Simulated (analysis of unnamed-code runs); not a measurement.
# Gap states of F_Br–Bi_Mg in a monolayer of MgBr₂

A pair of F on a Br site and Bi on a Mg site (F_Br–Bi_Mg) in a single layer of MgBr₂, cut from the P3̄m1 crystal, in a cell of 27 atoms before the defect (PBE). Dots mark filled levels, one electron each.

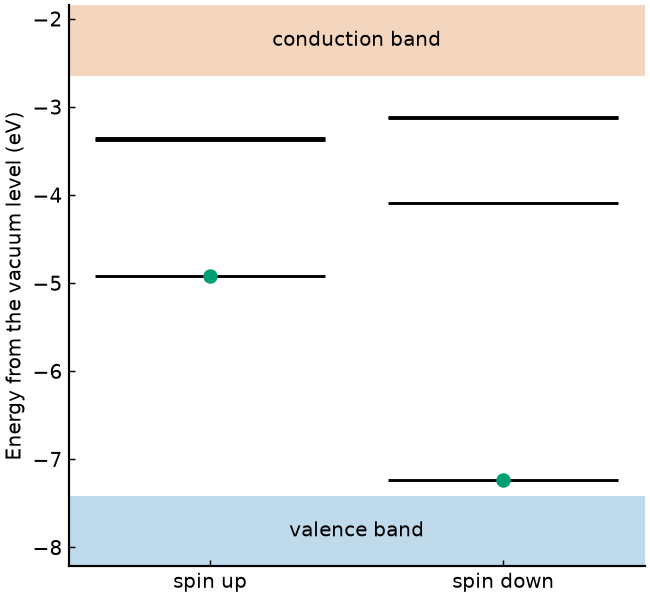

The host's gap runs from 7.42 to 2.65 eV below the vacuum, so it is 4.77 eV wide. PBE makes the gap too small as a rule. More than 0.15 eV from its edges the defect has two filled levels, 0.18 eV (spin down) and 2.50 eV (spin up) above the valence edge, and five empty ones, 3.33 eV (spin down), 4.04 eV (spin up), 4.07 eV (spin up), 4.29 eV (spin down) and 4.30 eV (spin down) above the valence edge. With a total moment of 1 μB the two spins have different levels. The neutral defect costs −3.27 eV under Br-rich and −1.01 eV under Mg-rich conditions, with F and Bi taken from the pure element. Only a total moment of 1 μB was run, so a state with another moment may lie lower. One more level (one filled) lies closer to the band edges and is left out, since in such a cell it can't be told from the host's. The layer was cut from the bulk crystal; whether it can stand alone isn't tested. These are one-particle levels of the neutral defect at the zone centre; they show where charge could go, not at which Fermi level the charge changes.

Values given without a source come from calculations.

Measured cost of this study's runs, whether or not they are used above (cutoff 420 eV), all on 4 threads of Arm Neoverse V1, shared host:

| run | level | formula | atoms | charge | k-mesh | wall time |
| --- | --- | --- | --- | --- | --- | --- |
| cell relaxation | PBE | MgBr2 | 3 | 0 | 10×10×1 | 8.2 s |
| SCF | PBE | MgBr2 | 27 | 0 | 1×1×1 | 3.3 s |
| SCF | PBE | MgBr2 | 27 | 0 | 2×2×1 | 5.4 s |
| relaxation of atoms | PBE | MgBr2 | 27 | 0 | 2×2×1 | 54 s |
| SCF and bands | PBE | MgBr2 | 3 | 0 | 6×6×1 | 2.6 s |
| relaxation of atoms | PBE, spin-polarised | Mg8BiBr17F | 27 | 0 | 2×2×1 | 5.9 min |
| relaxation of atoms | PBE | Mg8BiBr17F | 27 | +1 | 2×2×1 | 2.4 min |
| relaxation of atoms | PBE | Mg8BiBr17F | 27 | -1 | 2×2×1 | 4.4 min |
| SCF and DOS | PBE, spin-polarised | Mg8BiBr17F | 27 | 0 | 2×2×1 | 2.8 min |
| SCF | PBE | Mg8BiBr17F | 27 | +1 | 2×2×1 | 59 s |
